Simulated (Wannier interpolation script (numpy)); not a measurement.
# Spin Hall conductivity of Pt

Pt, hexagonal, space group P6₃/mmc (No. 194), with a = 2.761 Å and c = 4.792 Å. PBE with spin–orbit coupling in Quantum ESPRESSO, Wannier interpolation from 6 × 6 × 3 to 108 × 108 × 54 k-points, with Fermi occupations at 300 K. In σ^z_xy the upper letter is the direction of the spin, the lower ones those of current and field. The unit, (ħ/e) S/cm, gives half the numbers of ħ/2e. Here x lies along a and z along c.

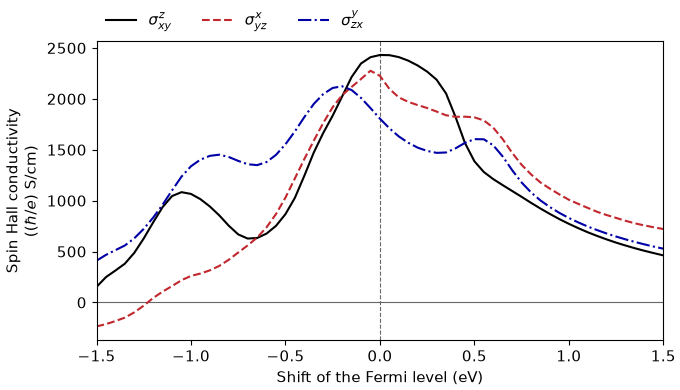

At the Fermi level the component σ^z_xy is 2430 (ħ/e) S/cm. Moving the Fermi level by 0.1 eV either way leaves it at 2350 to 2430 (ħ/e) S/cm. σ^z_xy keeps its sign over the range shown. Other potentials or Wannier functions can move such values by a tenth or more. The other components shown are σ^x_yz = 2230 and σ^y_zx = 1810 (ħ/e) S/cm at the Fermi level, so the response depends on how spin and current lie to the crystal axes. Across the transition series the intrinsic value tends to be negative up to about half filling of the d shell and positive beyond. Pt, with 10 valence electrons, follows that rule. The horizontal axis shifts the Fermi level through fixed bands, a rough stand-in for doping or alloying. The sum holds the intrinsic contribution only, without scattering. Pt normally takes another structure (Fm3̄m).

The underlying crystal structure is not the ambient form of Pt, or its cell was measured under non-ambient conditions.

Unless a measurement is named, the values are calculated.

Wall times in the study that this comes from, which may hold more runs than are used here (PBE, spin-orbit, Pt, 2 atoms, cutoff 966 eV), on shared hosts:

| program | run | k-mesh | hardware | wall time |
| --- | --- | --- | --- | --- |
| Quantum ESPRESSO's pw.x | SCF | 6×6×4 | 4 MPI ranks of Arm Neoverse V2 | 28 s |
| Quantum ESPRESSO's pw.x | states at fixed density | 6×6×3 | 4 MPI ranks of Arm Neoverse V2 | 2.9 min |
| Wannier interpolation script | sums over meshes up to 108×108×54 | 6×6×3 | 4 threads of Arm Neoverse V2 | 54 s |

Each time is that of one step. Some steps read the files of earlier runs, which need not all be listed here.
